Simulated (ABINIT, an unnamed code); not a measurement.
# How the form of the self-energy moves the gap of LiBr (P6_3mc)

Wanted: the gap of LiBr (P6_3mc) under several approximations, with cost.

Main program and level: ABINIT 10.8.3; LDA and many-body steps on it, plane waves.

### 1. The structure

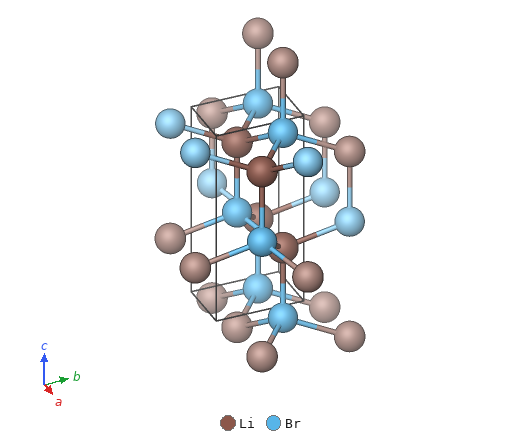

The cell as given, slightly off an axis (lithium brown, bromine blue). 2×1×1 cells are drawn. Some periodic images of atoms are drawn too.

As a file:

```cif
data_structure
_symmetry_space_group_name_H-M 'P6_3mc'
_symmetry_Int_Tables_number 186
_cell_length_a 4.1399
_cell_length_b 4.1399
_cell_length_c 6.6933
_cell_angle_alpha 90.000
_cell_angle_beta 90.000
_cell_angle_gamma 120.000
_cell_volume 99.34
loop_
_atom_site_label
_atom_site_type_symbol
_atom_site_symmetry_multiplicity
_atom_site_Wyckoff_symbol
_atom_site_fract_x
_atom_site_fract_y
_atom_site_fract_z
_atom_site_occupancy
Li1 Li 2 b 0.66667 0.33333 0.87688 1
Br1 Br 2 b 0.66667 0.33333 0.49812 1
```

The cell and positions are those that the Materials Project relaxed with its own functionals (PBE, PBE+U or r2SCAN), kept fixed. This is not the form that LiBr usually takes at ambient conditions.

### 2. Empty states on the mesh, 3×3×2 mesh, 187 bands

This step: ABINIT 10.8.3; DFT, LDA, plane waves, norm-conserving pseudopotentials.

The sums over transitions need many empty states on a uniform mesh; this step solves for them.

run.abi reads:

```
acell 3*1.0 Angstrom
rprim 
  4.139870978409 -0.000000000002 0.000000000000
  -2.069935489203 3.585233435693 0.000000000000
  0.000000000000 0.000000000000 6.693291490000
ntypat 2
znucl 3 35
natom 4
typat 1 1 2 2
xred 
  0.666666666667 0.333333333333 0.876875240000
  0.333333333333 0.666666666667 0.376875240000
  0.666666666667 0.333333333333 0.498122760000
  0.333333333333 0.666666666667 0.998122760000
pp_dirpath "pseudos"
pseudos "Li.upf, Br.upf"
ecut 33
ngkpt 3 3 2
nshiftk 1
shiftk 0 0 0
kptopt 1
chksymbreak 0
iscf -2
irdden 1
istwfk *1
nband 187
nbdbuf 16
tolwfr 1e-09
nstep 60
prtvol 0
indata_prefix "in"
outdata_prefix "out"
tmpdata_prefix "tmp"
```

On the command line:

```
> OMP_NUM_THREADS=1 mpirun -n 4 abinit run.abi > log
```

Numbers of over 12 decimals in the logs are rounded to 6 here.

The log of the run:

```text
.Version 10.8.3 of ABINIT. v10.8.2 released Aug 2026.

 Symmetries : space group P6_3 m c (#186); Bravais hP (primitive hexag.)
[... echo of the input left out ...]
== DATASET  1 ==================================================================
-   mpi_nproc: 4, omp_nthreads: 1 (-1 if OMP is not activated)

--- !DatasetInfo
iteration_state: {dtset: 1, }
dimensions: {natom: 4, nkpt: 6, mband: 187, nsppol: 1, nspinor: 1, nspden: 1, mpw: 6102, }
cutoff_energies: {ecut:  33.0, pawecutdg:  -1.0, }
[...]
2.86863    2.86921    2.86921    2.89306    2.89423    2.89710    2.91231    2.91231
   2.91816    2.91816    2.92679    2.92679    2.95209    2.96328    2.96329    2.96652
   2.97762    2.98214    3.01184
 prteigrs : prtvol=0 or 1, do not print more k-points.

== END DATASET(S) ==============================================================
================================================================================

 -outvars: echo values of variables after computation  --------
            nband         187
             nkpt           6
          spgroup         186
 [... the other variables as echoed above ...]

 Calculation completed.
```

Elapsed: 96 s, on 4 MPI ranks of Arm Neoverse V1, shared host; peak memory 0.42 GiB; 6.4 min of CPU time.

This step gave:

```yaml
gap: 4.634 eV
k_of_the_valence_top: 0, 0, 0
k_of_the_conduction_bottom: 0, 0, 0
least_direct_gap: 4.634 eV
k_points_computed: 6
lowest_point_of_the_top_converged_band_above_the_valence_top: 75.5236 eV
```

On this mesh the gap is 4.634 eV.

The density comes from a self-consistent run that is not shown.

### 3. Screening, 3×3×2 mesh, 75 bands, screening to 114.3 eV

The RPA dielectric matrix is built and inverted for each q.

This step: RPA screening on LDA, plane waves, norm-conserving pseudopotentials.

Edit run.abi of step 2 so:

```diff
@@ -22,10 +22,11 @@
 chksymbreak 0
-iscf -2
-irdden 1
 istwfk *1
-nband 187
-nbdbuf 16
-tolwfr 1e-09
-nstep 60
-prtvol 0
+occopt 1
+irdwfk 1
+optdriver 3
+nband 75
+ecuteps 4.2
+inclvkb 2
+awtr 1
+symchi 1
 indata_prefix "in"
```

The log of the run:

```text
.Version 10.8.3 of ABINIT. v10.8.2 released Aug 2026.

 Symmetries : space group P6_3 m c (#186); Bravais hP (primitive hexag.)
[... echo of the input left out ...]
== DATASET  1 ==================================================================
-   mpi_nproc: 4, omp_nthreads: 1 (-1 if OMP is not activated)

--- !DatasetInfo
iteration_state: {dtset: 1, }
dimensions: {natom: 4, nkpt: 6, mband: 75, nsppol: 1, nspinor: 1, nspden: 1, mpw: 6102, }
cutoff_energies: {ecut:  33.0, pawecutdg:  -1.0, }
electrons: {nelect:   2.00000000E+01, charge:   0.00000000E+00, occopt:   1.00000000E+00, tsmear:   1.00000000E-02, }

 SCREENING: Calculation of the susceptibility and dielectric matrices

 Based on a program developped by R.W. Godby, V. Olevano, G. Onida, and L. Reining.
 Incorporated in ABINIT by V. Olevano, G.-M. Rignanese, and M. Torrent.
.Using double precision arithmetic ; gwpc =  8

[... cell and pseudopotentials left out ...]
--------------------------------------------------------------------------------

 ==== K-mesh for the wavefunctions ====
 Number of points in the irreducible wedge :     6
[... list of points left out ...]
 Together with 12 symmetry operations and time-reversal symmetry
 yields    18 points in the full Brillouin Zone.

 ==== Q-mesh for the screening function ====
 Number of points in the irreducible wedge :     6
[... list of points left out ...]
 Together with 12 symmetry operations and time-reversal symmetry
 yields    18 points in the full Brillouin Zone.

 setmesh: FFT mesh size selected  =    25x   25x   48
          total number of points  =        30000

 vcoul_init : cutoff-mode = AUXILIARY_FUNCTION
 q-points for optical limit:   1
     1)      0.000010    0.000020    0.000030

- screening: taking advantage of time-reversal symmetry
- Maximum band index for partially occupied states nbvw = 10
- Remaining bands to be divided among processors   nbcw = 65
- Number of bands treated by each node ~16

 Number of electrons calculated from density =   20.0000; Expected =   20.0000
 average of density, n =  0.029832
 r_s =    2.0002
 omega_plasma =   16.6610 [eV]

 calculating chi0 at frequencies [eV] :
  1    0.000000E+00    0.000000E+00
  2    0.000000E+00    1.666097E+01

--------------------------------------------------------------------------------
  q-point number  1        q = ( 0.000000, 0.000000, 0.000000) [r.l.u.]
--------------------------------------------------------------------------------
[... chi0 elements left out ...]
 For q-point:  0.000010 0.000020 0.000030
  dielectric constant =   2.8127
  dielectric constant without local fields =   3.3647

  Average fulfillment of the sum rule on Im[epsilon] for q-point    1 :     69.30  [%]
[... wings left out ...]
  q-point number  2        q = ( 0.333333, 0.000000, 0.000000) [r.l.u.]
--------------------------------------------------------------------------------
[... chi0 elements left out ...]
  Average fulfillment of the sum rule on Im[epsilon] for q-point    2 :     75.46  [%]

 [... 4 further q-points ...]
```

It took 10 s on 4 MPI ranks; peak memory 0.71 GiB.

This step gave:

| Item | Value |
| --- | --- |
| ε∞ with local fields, on this mesh, along the program's q direction | 2.813 |
| the same without local fields | 3.365 |
| plasma frequency | 16.66 eV |
| plane waves in the screening matrix | 287 |

Local fields lower ε∞ by 16 %. On a Γ-centred mesh this coarse the value itself is usually too large, while a short band sum pulls it down.

### 4. G0W0, Godby-Needs plasmon pole

The self-energy is evaluated for the states that the input lists, and the levels follow from it, in one-shot runs by the linearised quasiparticle equation.

This step: G0W0 on LDA, plane waves, norm-conserving pseudopotentials.

Edit run.abi of step 3 so:

```diff
@@ -25,8 +25,15 @@
 irdwfk 1
-optdriver 3
+optdriver 4
 nband 75
+gwcalctyp 0
+ecutsigx 33
+symsigma 1
+nkptgw 1
+kptgw 
+  0.0000000000 0.0000000000 0.0000000000
+bdgw 
+  8 12
 ecuteps 4.2
-inclvkb 2
-awtr 1
-symchi 1
+irdscr 1
+ppmodel 1
 indata_prefix "in"
```

The log of the run:

```text
.Version 10.8.3 of ABINIT. v10.8.2 released Aug 2026.

 Symmetries : space group P6_3 m c (#186); Bravais hP (primitive hexag.)
[... echo of the input left out ...]
== DATASET  1 ==================================================================
-   mpi_nproc: 4, omp_nthreads: 1 (-1 if OMP is not activated)

--- !DatasetInfo
iteration_state: {dtset: 1, }
dimensions: {natom: 4, nkpt: 6, mband: 75, nsppol: 1, nspinor: 1, nspden: 1, mpw: 6102, }
cutoff_energies: {ecut:  33.0, pawecutdg:  -1.0, }
electrons: {nelect:   2.00000000E+01, charge:   0.00000000E+00, occopt:   1.00000000E+00, tsmear:   1.00000000E-02, }

 SIGMA: Calculation of the GW corrections

 Based on a program developped by R.W. Godby, V. Olevano, G. Onida, and L. Reining.
 Incorporated in ABINIT by V. Olevano, G.-M. Rignanese, and M. Torrent.
.Using double precision arithmetic ; gwpc =  8

[... cell and pseudopotentials left out ...]
--------------------------------------------------------------------------------

 ==== K-mesh for the wavefunctions ====
 Number of points in the irreducible wedge :     6
[... list of points left out ...]
 Together with 12 symmetry operations and time-reversal symmetry
 yields    18 points in the full Brillouin Zone.

 ==== Q-mesh for screening function ====
 Number of points in the irreducible wedge :     6
[... list of points left out ...]
 Together with 12 symmetry operations and time-reversal symmetry
 yields    18 points in the full Brillouin Zone.

 vcoul_init : cutoff-mode = AUXILIARY_FUNCTION
 q-points for optical limit:   1
     1)      0.000010    0.000020    0.000030
 setmesh: FFT mesh size selected  =    36x   36x   72
          total number of points  =        93312

 Number of electrons calculated from density =   20.0000; Expected =   20.0000
 average of density, n =  0.029832
 r_s =    2.0002
 omega_plasma =   16.6610 [eV]

 === KS Band Gaps ===
  >>>> For spin  1
   Minimum direct gap =   4.6339 [eV], located at k-point      :   0.0000  0.0000  0.0000
   Fundamental gap    =   4.6339 [eV], Top of valence bands at :   0.0000  0.0000  0.0000
                                       Bottom of conduction at :   0.0000  0.0000  0.0000
 SIGMA fundamental parameters:
 PLASMON POLE MODEL  1
 number of plane-waves for SigmaX                 6039
 number of plane-waves for SigmaC and W            287
 number of plane-waves for wavefunctions          6039
 number of bands                                    75
 number of independent spin polarizations            1
 number of spinorial components                      1
 number of k-points in IBZ                           6
 number of q-points in IBZ                           6
 number of symmetry operations                      12
 number of k-points in BZ                           18
 number of q-points in BZ                           18
 number of frequencies for dSigma/dE                 9
 frequency step for dSigma/dE [eV]                0.25
 number of omega for Sigma on real axis              0
 max omega for Sigma on real axis  [eV]           0.00
 zcut for avoiding poles [eV]                     0.10

 EPSILON^-1 parameters (SCR file):
 dimension of the eps^-1 matrix on file            287
 dimension of the eps^-1 matrix used               287
 number of plane-waves for wavefunctions          6039
 number of bands                                    75
 number of q-points in IBZ                           6
 number of frequencies                               2
 number of real frequencies                          1
 number of imag frequencies                          1

 matrix elements of self-energy operator (all in [eV])

 Perturbative Calculation

--- !SelfEnergy_ee
iteration_state: {dtset: 1, }
kpoint     : [   0.000,    0.000,    0.000, ]
spin       : 1
KS_gap     :    4.634
QP_gap     :    7.051
Delta_QP_KS:    2.417
data: !SigmaeeData |
     Band     E0 <VxcDFT>   SigX SigC(E0)      Z dSigC/dE  Sig(E)    E-E0       E
        8  -1.089 -12.919 -16.584   2.154   0.814  -0.228 -14.149  -1.230  -2.319
        9  -1.089 -12.919 -16.584   2.154   0.814  -0.228 -14.149  -1.230  -2.319
       10  -1.047 -12.934 -16.521   2.105   0.815  -0.228 -14.141  -1.207  -2.254
       11   3.587  -7.533  -3.325  -2.790   0.853  -0.173  -6.323   1.210   4.796
       12   5.619  -8.015  -3.455  -2.894   0.848  -0.179  -6.603   1.412   7.031

== END DATASET(S) ==============================================================
================================================================================

 -outvars: echo values of variables after computation  --------
           etotal      0.0000000000E+00
            nband          75
             nkpt           6
          spgroup         186
 [... the other variables as echoed above ...]

 Calculation completed.
```

Elapsed: 4.8 s, on 4 MPI ranks; peak memory 0.63 GiB; 19 s of CPU time.

This step gave:

```
G0W0 gap on the points computed              : 7.050 eV
starting gap on the mesh                     : 4.634 eV
k of the valence top                         : 0, 0, 0
k of the conduction bottom                   : 0, 0, 0
Z at the valence top                         : 0.815
Z at the conduction bottom                   : 0.853
least direct G0W0 gap on the computed points : 7.050 eV
```

The gap on the mesh goes from 4.63 eV to 7.05 eV, a correction of +2.42 eV.

### 5. G0W0, Hybertsen-Louie plasmon pole

Edit run.abi of step 4 so:

```diff
@@ -37,3 +37,3 @@
 irdscr 1
-ppmodel 1
+ppmodel 2
 indata_prefix "in"
```

The log of the run:

```text
.Version 10.8.3 of ABINIT. v10.8.2 released Aug 2026.

 Symmetries : space group P6_3 m c (#186); Bravais hP (primitive hexag.)
[... echo of the input left out ...]
== DATASET  1 ==================================================================
-   mpi_nproc: 4, omp_nthreads: 1 (-1 if OMP is not activated)

--- !DatasetInfo
iteration_state: {dtset: 1, }
dimensions: {natom: 4, nkpt: 6, mband: 75, nsppol: 1, nspinor: 1, nspden: 1, mpw: 6102, }
cutoff_energies: {ecut:  33.0, pawecutdg:  -1.0, }
electrons: {nelect:   2.00000000E+01, charge:   0.00000000E+00, occopt:   1.00000000E+00, tsmear:   1.00000000E-02, }

 SIGMA: Calculation of the GW corrections

 Based on a program developped by R.W. Godby, V. Olevano, G. Onida, and L. Reining.
 Incorporated in ABINIT by V. Olevano, G.-M. Rignanese, and M. Torrent.
.Using double precision arithmetic ; gwpc =  8

[... cell and pseudopotentials left out ...]
--------------------------------------------------------------------------------

 ==== K-mesh for the wavefunctions ====
 Number of points in the irreducible wedge :     6
[... list of points left out ...]
 Together with 12 symmetry operations and time-reversal symmetry
 yields    18 points in the full Brillouin Zone.

 ==== Q-mesh for screening function ====
 Number of points in the irreducible wedge :     6
[... list of points left out ...]
 Together with 12 symmetry operations and time-reversal symmetry
 yields    18 points in the full Brillouin Zone.

 vcoul_init : cutoff-mode = AUXILIARY_FUNCTION
 q-points for optical limit:   1
     1)      0.000010    0.000020    0.000030
 setmesh: FFT mesh size selected  =    36x   36x   72
          total number of points  =        93312

 Number of electrons calculated from density =   20.0000; Expected =   20.0000
[...]
number of q-points in IBZ                           6
 number of symmetry operations                      12
 number of k-points in BZ                           18
 number of q-points in BZ                           18
 number of frequencies for dSigma/dE                 9
 frequency step for dSigma/dE [eV]                0.25
 number of omega for Sigma on real axis              0
 max omega for Sigma on real axis  [eV]           0.00
 zcut for avoiding poles [eV]                     0.10

 EPSILON^-1 parameters (SCR file):
 dimension of the eps^-1 matrix on file            287
 dimension of the eps^-1 matrix used               287
 number of plane-waves for wavefunctions          6039
 number of bands                                    75
 number of q-points in IBZ                           6
 number of frequencies                               2
 number of real frequencies                          1
 number of imag frequencies                          1

 matrix elements of self-energy operator (all in [eV])

 Perturbative Calculation

--- !SelfEnergy_ee
iteration_state: {dtset: 1, }
kpoint     : [   0.000,    0.000,    0.000, ]
spin       : 1
KS_gap     :    4.634
QP_gap     :    7.159
Delta_QP_KS:    2.525
data: !SigmaeeData |
     Band     E0 <VxcDFT>   SigX SigC(E0)      Z dSigC/dE  Sig(E)    E-E0       E
        8  -1.089 -12.919 -16.584   1.953   0.847  -0.180 -14.369  -1.450  -2.539
        9  -1.089 -12.919 -16.584   1.953   0.847  -0.180 -14.369  -1.450  -2.539
       10  -1.047 -12.934 -16.521   1.927   0.847  -0.181 -14.340  -1.406  -2.453
       11   3.587  -7.533  -3.325  -2.933   0.877  -0.140  -6.414   1.119   4.706
       12   5.619  -8.015  -3.455  -3.028   0.875  -0.143  -6.675   1.340   6.959

== END DATASET(S) ==============================================================
================================================================================

 -outvars: echo values of variables after computation  --------
           etotal      0.0000000000E+00
            nband          75
             nkpt           6
          spgroup         186
 [... the other variables as echoed above ...]

 Calculation completed.
```

Elapsed: 4.7 s, on 4 MPI ranks; peak memory 0.61 GiB; 19 s of CPU time.

This step gave:

| Quantity | Value |
| --- | --- |
| G0W0 gap on the points computed | 7.159 eV |
| starting gap on the mesh | 4.634 eV |
| k of the valence top | 0, 0, 0 |
| k of the conduction bottom | 0, 0, 0 |
| Z at the valence top | 0.847 |
| Z at the conduction bottom | 0.877 |
| least direct G0W0 gap on the computed points | 7.159 eV |

Against G0W0 in ABINIT (3×3×2 mesh, 75 bands, screening to 114.3 eV, Godby-Needs plasmon pole), the gap moves by +0.109 eV.

### 6. G0W0, Engel-Farid plasmon pole

Edit run.abi of step 5 so:

```diff
@@ -37,3 +37,3 @@
 irdscr 1
-ppmodel 2
+ppmodel 4
 indata_prefix "in"
```

The log of the run:

```text
.Version 10.8.3 of ABINIT. v10.8.2 released Aug 2026.

 Symmetries : space group P6_3 m c (#186); Bravais hP (primitive hexag.)
[... echo of the input left out ...]
== DATASET  1 ==================================================================
-   mpi_nproc: 4, omp_nthreads: 1 (-1 if OMP is not activated)

--- !DatasetInfo
iteration_state: {dtset: 1, }
dimensions: {natom: 4, nkpt: 6, mband: 75, nsppol: 1, nspinor: 1, nspden: 1, mpw: 6102, }
cutoff_energies: {ecut:  33.0, pawecutdg:  -1.0, }
[...]
10  -1.047 -12.934 -16.521   1.990   0.824  -0.214 -14.249  -1.315  -2.362
       11   3.587  -7.533  -3.325  -2.877   0.860  -0.162  -6.388   1.145   4.732
       12   5.619  -8.015  -3.455  -2.966   0.856  -0.168  -6.650   1.364   6.984

== END DATASET(S) ==============================================================
================================================================================

 -outvars: echo values of variables after computation  --------
           etotal      0.0000000000E+00
            nband          75
             nkpt           6
          spgroup         186
 [... the other variables as echoed above ...]

 Calculation completed.
```

Run time: 3.9 s. Hardware: 4 MPI ranks; peak memory 0.6 GiB; 15 s of CPU time.

This step gave:

```
G0W0 gap on the points computed              : 7.094 eV
starting gap on the mesh                     : 4.634 eV
k of the valence top                         : 0, 0, 0
k of the conduction bottom                   : 0, 0, 0
least direct G0W0 gap on the computed points : 7.094 eV
```

Against G0W0 in ABINIT (3×3×2 mesh, 75 bands, screening to 114.3 eV, Godby-Needs plasmon pole), the gap moves by +0.044 eV.

(Part 1 of 2 ends here.)

[Paths, hosts, dates, memory and timing lines, banners, echoed tables and standing remarks are left out of the program output.]

[Logs are printed without paths, hosts, clocks, repeated set-up lines and the standing remarks that a program may print on its own settings, such as how far it seeks lower states.]

[Runs of the session that timed out or met a known fault of the program may be left out.]

[Hosts, paths, dates, database ids (printed as entryN), source tags and the programs' standing remarks are cut or masked in the printed files.]

[G0W0 gaps are taken among the corrected bands and points alone; a level outside them can change the order at an edge.]

[Where the unnamed code stands beside ABINIT at settings called matched, ABINIT's density can come from a denser mesh and the files from another edition; pairs whose starting gaps differed by over 0.03 eV were left out, so agreement reads better than it is.]
